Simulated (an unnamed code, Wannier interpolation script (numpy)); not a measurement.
# Strain and the Hall conductivities of LuSb, part 2 of 2

How sensitive is the Hall response of LuSb to the lattice?

unnamed code; PBE, plane waves, spinors with spin–orbit coupling; Wannier interpolation.

So far, spin Hall conductivity: step 4 (sums over the zone) 45; step 7 (Berry-phase sums) 29.

**8. Self-consistent run, the unnamed code**

Level of this step: PBE plane-wave DFT on spinors with spin-orbit coupling, PAW potentials (unnamed code).

The cell is changed (axial strain +0.080, counted from the unstrained cell), and the chain is run anew.

The cell differs from the one that the last finished run ended in (a 4.255 → 4.396 Å, b 4.255 → 4.396 Å, c 4.255 → 4.136 Å, α 60.0 → 61.9°, β 60.0 → 61.9°, γ 60.0 → 56.1°).

Contents of input.yaml:

```yaml
crystal:
  lattice:
    - [0.0, 2.92459747, 3.28247732]
    - [2.92459747, 0.0, 3.28247732]
    - [2.92459747, 2.92459747, 0.0]
  atoms:
    - { symbol: Lu, position: [0.0, 0.0, 0.0] }
    - { symbol: Sb, position: [0.5, 0.5, 0.5] }
kpoints:
  mp_grid: { grid: [6, 6, 6] }
  band_path:
    path:
      - [0.0, 0.0, 0.0]
      - [0.0, 0.5, 0.5]
      - [0.25, 0.75, 0.5]
      - [0.0, 0.5, 0.0]
      - [0.0, 0.0, 0.0]
      - [0.5, 0.5, 0.0]
    npoints: 15
scf:
  occupations: { method: fermi_dirac, width: 0.05 }
  n_extra_bands: 20
  max_iter: 120
hamiltonian:
  xc: pbe
magnetization:
  noncollinear: true
  spin_orbit: true
output:
  write_bands: true
  eigenvalues: true
checkpoint:
  write: ck
```

Launch:

```sh
$ dft run input.yaml --threads 2 --pin off --max-ram 5120MiB --backend cpu --events-out ev --progress --plain --runs-dir out
```

Numbers of over 12 decimals in the logs are rounded to 6 here.

What it wrote:

```text
[...]
Crystal: 2 atoms, lattice volume = 56.152 Å³
Basis set: ecut = 420 eV, 1087 PW (Γ)
Bands: 60, of which v1, the nominal top of the filled ones, is band 40 counted from 1 (39 counted from 0)
Symmetry: 16 space group operations + 16 with time reversal
[...]
k-points: 30 of 216
Projection manifold: j_resolved (fully-relativistic pseudo-atomic orbitals)
[...]
k-point 0: bands = [... 36 lower, 13.0801, 13.0801, 13.3893, 13.3893, 13.5810, 13.5810, 13.6030, 13.6030, ... 16 higher]
  k-point 1: bands = [... 36 lower, 11.7311, 11.7311, 12.0821, 12.0821, 13.8612, 13.8612, 14.0368, 14.0368, ... 16 higher]
  k-point 2: bands = [... 36 lower, 10.6818, 10.6818, 10.9957, 10.9957, 14.4263, 14.4263, 14.9177, 14.9177, ... 16 higher]
  k-point 29: bands = [... 36 lower, 11.5786, 11.5786, 11.9165, 11.9165, 12.2552, 12.2552, 14.4110, 14.4110, ... 16 higher]
[key lines of the parts left out:]
SCF converged after 10 iterations
Magnetization: |M| = 0.0000 μB,  M = (+0.0000, +0.0000, +0.0000) μB
Free energy (F): -21238.275470 eV
Fermi energy:    12.301729 eV
```

Wall time 25 s (2 threads of Arm Neoverse V2, shared host); peak memory 0.59 GiB.

Read from the output:

```
Fermi energy : 12.30 eV
```

The run, held to time reversal, converged; its Fermi energy lies at 12.30 eV on this program's zero.

**9. The Wannier set**

The Wannier step is made anew for this run.

Trial orbitals: Lu 6s, Lu 6p, Lu 5d, Lu 4f, Sb 5s and Sb 5p (40 spinor functions). The windows are counted from the Fermi energy of the run before: outer to 26.9 eV above it, frozen to 3.0 eV.

input.yaml, the sections that differ from step 8:

```yaml
kpoints:
  mp_grid: { grid: [6, 6, 6] }
checkpoint:
  read: ck
output:
  wannier:
    kmesh: [4, 4, 4]
    projections:
      - { species: Lu, l: s, shell: 6 }
      - { species: Lu, l: p, shell: 6 }
      - { species: Lu, l: d, shell: 5 }
      - { species: Lu, l: f, shell: 4 }
      - { species: Sb, l: s, shell: 5 }
      - { species: Sb, l: p, shell: 5 }
    seedname: w
    disentanglement: { window: [1.79, 39.23], frozen_window: [1.79, 15.3] }
# crystal, scf, hamiltonian, magnetization: as in step 8
```

What it wrote:

```text
[...]
Crystal: 2 atoms, lattice volume = 56.152 Å³
Basis set: ecut = 420 eV, 1087 PW (Γ)
Bands: 60, of which v1, the nominal top of the filled ones, is band 40 counted from 1 (39 counted from 0)
Symmetry: 16 space group operations + 16 with time reversal
[...]
k-points: 30 of 216
Projection manifold: j_resolved (fully-relativistic pseudo-atomic orbitals)
[...]
k-point 0: bands = [... 36 lower, 13.0801, 13.0801, 13.3893, 13.3893, 13.5810, 13.5810, 13.6030, 13.6030, ... 16 higher]
  k-point 1: bands = [... 36 lower, 11.7311, 11.7311, 12.0821, 12.0821, 13.8613, 13.8613, 14.0368, 14.0368, ... 16 higher]
  k-point 2: bands = [... 36 lower, 10.6818, 10.6818, 10.9957, 10.9957, 14.4263, 14.4263, 14.9177, 14.9177, ... 16 higher]
  k-point 29: bands = [... 36 lower, 11.5786, 11.5786, 11.9165, 11.9165, 12.2552, 12.2552, 14.4110, 14.4110, ... 16 higher]
[key lines of the parts left out:]
SCF converged after 2 iterations
Magnetization: |M| = 0.0000 μB,  M = (+0.0000, +0.0000, +0.0000) μB
Free energy (F): -21238.275470 eV
Fermi energy:    12.301733 eV
```

Run time: 53 s. Hardware: 2 threads; peak memory 0.98 GiB.

The run warns that some states missed the solver's threshold; the test on the path below shows whether that reached the model.

The run wrote the overlaps, projections and energies for the next step.

**10. Berry-phase sums**

The script again builds its own model from the overlaps and sums it.

Contents of berry.in:

```
seed = w
model = projections
fermi_energy = 12.30173
temperature = 300
threads = 2
electrons = 22
meshes = 16 16 16  28 28 28  44 44 44
reduce_mesh = true
outer_window = 1.79 38.44
frozen_window = 1.79 15.30
subspace_iterations = 15
spread_steps = 150
start = atomic
broadening = 0.05
bands_file = bands.tsv
path = 0 0 0  0 0.5 0.5  0.25 0.75 0.5  0 0.5 0  0 0 0  0.5 0.5 -0
check_window = 1.5
```

Launch:

```sh
$ python berry.py berry.in
```

What it wrote:

```text
Wannier interpolation of Berry-phase quantities

 bands 96, functions 40, k-points 64 (4 4 4), neighbours 10
 states in the outer window: 70 to 76; frozen: 22 to 32
 subspace: Omega_I = 33.9200 A^2 after 15 iterations; least singular value of the projections 1.37e-01; spread descent 150 steps; share on the trial orbitals 0.9898
 total spread 42.8434 A^2
   n      centre (A)                     spread (A^2)
   1    0.5752   -0.5787   -0.7186     1.6310
   2   -0.5882    0.5989    0.6683     1.6185
   3    0.5765   -0.5789    0.7162     1.6278
   4   -0.5539    0.5728   -0.7687     1.6354
   5   -0.6821   -0.4356   -0.7776     1.6325
   6    0.6636    0.5715    0.6567     1.6262
[...]
sums are averaged over 32 operations of the point group (16 with time reversal)
 Fermi level of the model for 22 electrons at 300 K: 12.4295 eV (+128 meV from the typed one)

 bands on the path within 1.5 eV of the Fermi level: miss against the run's own, r.m.s. 41.9 meV, largest 183 meV (651 levels)
 model ready after 26 s

 anomalous Hall conductivity at the Fermi level (S/cm)
   mesh            T = 0: yz          zx          xy    |  T: yz          zx          xy       seconds   points summed
   16   16   16          0.0         0.0         0.0  |         0.0         0.0         0.0       7.0      4096
   28   28   28          0.0         0.0         0.0  |         0.0         0.0         0.0       4.4      2560
   44   44   44          0.0         0.0         0.0  |         0.0         0.0         0.0      13.2      8064
 mesh 16 16 16: spin Hall z:xy x:yz y:zx    -412.4      86.2      37.9; orbital      -6.6    -477.9    -359.9; Nernst   0.000   0.000   0.000
 mesh 28 28 28: spin Hall z:xy x:yz y:zx    -473.7      79.3      28.9; orbital      90.0    -483.6    -367.0; Nernst   0.000   0.000   0.000
 mesh 44 44 44: spin Hall z:xy x:yz y:zx    -437.9      76.9      33.5; orbital      20.9    -480.9    -364.8; Nernst   0.000   0.000   0.000
 largest part removed by the averaging on the shifted mesh 16 16 16 (noise of model and mesh): ahc 4, shc 20, ohc 65

 at the Fermi level, T = 300 K: states below 22.000, density of states 0.287 /eV a cell
[...]
plasma energies xx yy zz (eV):    2.661    2.661    2.123
[...]
spin Hall conductivity ((hbar/e) S/cm); rows current, columns field
   x         0.0        0.0        0.0
             0.0        0.0       76.9
             0.0      -33.5        0.0
   y         0.0        0.0      -76.9
             0.0        0.0        0.0
            33.5        0.0        0.0
   z         0.0     -437.9        0.0
           437.9        0.0        0.0
             0.0        0.0        0.0
 orbital (atom-centred) Hall conductivity ((hbar/e) S/cm); rows current, columns field
   x         0.0        0.0        0.0
             0.0        0.0     -480.9
             0.0      364.8        0.0
   y         0.0        0.0      480.9
             0.0        0.0        0.0
          -364.8        0.0        0.0
   z         0.0       20.9        0.0
           -20.9        0.0        0.0
             0.0        0.0        0.0
[...]
done after 51 s
```

The job ended after 51 s (2 threads; peak memory 0.49 GiB).

Counting electrons on the dense mesh moves the Fermi energy by +128 meV from the typed one; the mesh and smearing of the self-consistent run and the miss of the model all enter. All sums of the script use the moved value.

The model follows the run's bands within 1.5 eV of the Fermi energy to 42 meV r.m.s. and 183 meV at worst, inside the 50 and 400 meV that were set as limits.

On the meshes from coarse to fine the spin Hall component z:xy at 300 K reads -412, -474 and -438 (hbar/e) S/cm. The last step changes it by about 8 %.

**11. Trends**

| run | spin Hall conductivity ((hbar/e) S/cm) | miss along the path near the Fermi energy, r.m.s. (eV) | core-minutes |
| --- | --- | --- | --- |
| unstrained | 45 | 0.0418 | 3.3 |
| volume strain -0.030 | 29 | 0.0417 | 3.3 |
| axial strain +0.080 | -438 | 0.0419 | 4.3 |

The runs together, line z:xy. Table of spin Hall conductivity, z:xy by shift of the Fermi energy, zero at the neutral filling; values in (hbar/e) S/cm:

| shift of the Fermi energy (eV) | unstrained | volume strain -0.030 | axial strain +0.080 |
| --- | --- | --- | --- |
| -1.50 | 249 | 246 | 399 |
| -1.25 | 166 | 150 | 339 |
| -1.00 | 104 | 73.6 | 208 |
| -0.75 | 106 | 59 | -15.2 |
| -0.50 | 167 | 136 | -235 |
| -0.25 | 101 | 73 | -462 |
| 0.00 | 44.7 | 28.8 | -438 |
| 0.25 | -6.6 | -15 | -411 |
| 0.50 | -42.5 | -49.8 | -469 |
| 0.75 | -73.8 | -74.6 | -403 |
| 1.00 | -105 | -110 | -294 |
| 1.25 | -165 | -171 | -169 |
| 1.50 | -223 | -212 | -193 |

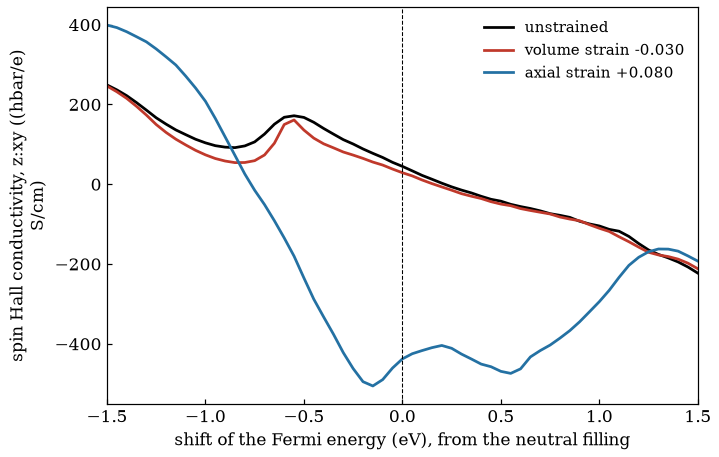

Spin Hall conductivity, z:xy against shift of the Fermi energy.

The three components z:xy, x:yz and y:zx, in (ħ/e) S/cm:

| run | z:xy | x:yz | y:zx |
| --- | --- | --- | --- |
| unstrained | 45 | 45 | 45 |
| volume strain -0.030 | 29 | 29 | 29 |
| axial strain +0.080 | -438 | 77 | 34 |

**12. What came out**

```
spin Hall conductivity z:xy, unstrained           : 45 (hbar/e) S/cm
spin Hall conductivity z:xy, volume strain -0.030 : 29 (hbar/e) S/cm
spin Hall conductivity z:xy, axial strain +0.080  : -438 (hbar/e) S/cm
```

In words: The component that moves most, z:xy, spans -438 to 45 (ħ/e) S/cm over the 3 runs whose values stand. Atoms moved with the cell and were not relaxed. The key l_leaves_out is set in some of the runs alone, so the orbital Hall values in their logs rest on different operators. Axial strain changes the main axis by the stated share at fixed volume. Only the intrinsic part is computed; wherever there are carriers, scattering adds side-jump and skew parts of either sign. The cell comes from a database of computed structures and need not be a phase that has been made.

[Logs and program files are shortened in this print: banners, set-up blocks, solver, clock and traceback lines can be left out without a mark of their own.]

[Logs are printed without paths, hosts, clocks, repeated set-up lines and the standing remarks that a program may print on its own settings, such as how far it seeks lower states.]

[Hosts, paths, dates, database ids (printed as entryN), source tags and the programs' standing remarks are cut or masked in the printed files.]

[Where a cell is said to come from a database of computed structures, the database is the Materials Project.]

[Lattice constants of own cells that a recipe calls measured were typed without a cited source.]
